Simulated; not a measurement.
# YAl₃ with a Al vacancy: what is left of the bands

YAl₃ (space group Pm3̄m) with one Al atom missing from a supercell that would hold 32 atoms, 24 of them Al. The shading is the changed cell's spectral weight at each wave vector k of the small cell; thin lines are the bands of the unchanged one, joined by number, so that crossings can look like narrow gaps. For this picture levels are drawn 160 meV wide (full width at half height); dark means much weight. Computed with r²SCAN (a plane-wave cutoff of 500 eV and 4 × 4 × 4 k-points). Zero is the Fermi level.

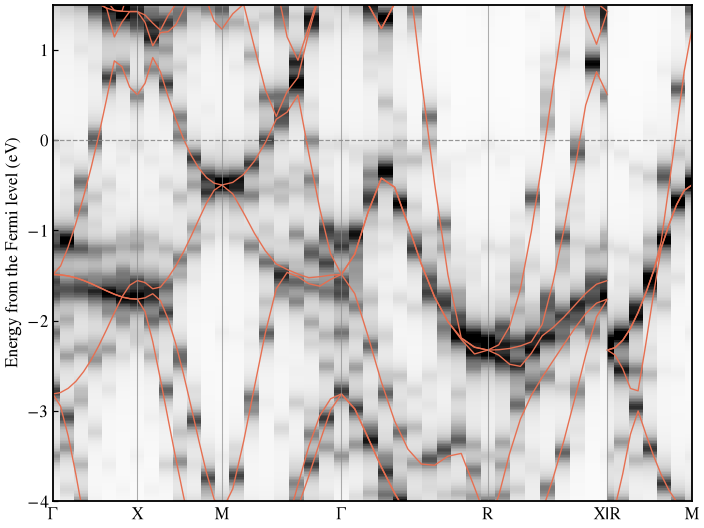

The thin lines are moved up by 0.20 eV to bring them onto the weight. Below the Fermi level, down to −4.0 eV, 31 % of the weight still sits in levels that hold at least 0.8 of a state (levels at one energy counted together); 44 % is spread over levels that hold less than half. So the vacancy mixes the small cell's wave vectors strongly. One arrangement in one small supercell stands for many here, so single split levels mean little. The structure is taken as given: this run doesn't tell whether it is the form that the compound takes at room conditions. Spin–orbit coupling is left out.

What the underlying runs cost (r2SCAN, cutoff 500 eV), all on 4 threads of Arm Neoverse V2, shared host:

| run | formula | atoms | k-mesh | dense mesh | wall time |
| --- | --- | --- | --- | --- | --- |
| SCF, bands and DOS | YAl3 | 4 | 10×10×10 | 14×14×14 | 7.1 s |
| SCF, states at listed k-points and DOS | Y8Al23 | 31 | 4×4×4 | – | 2.1 min |
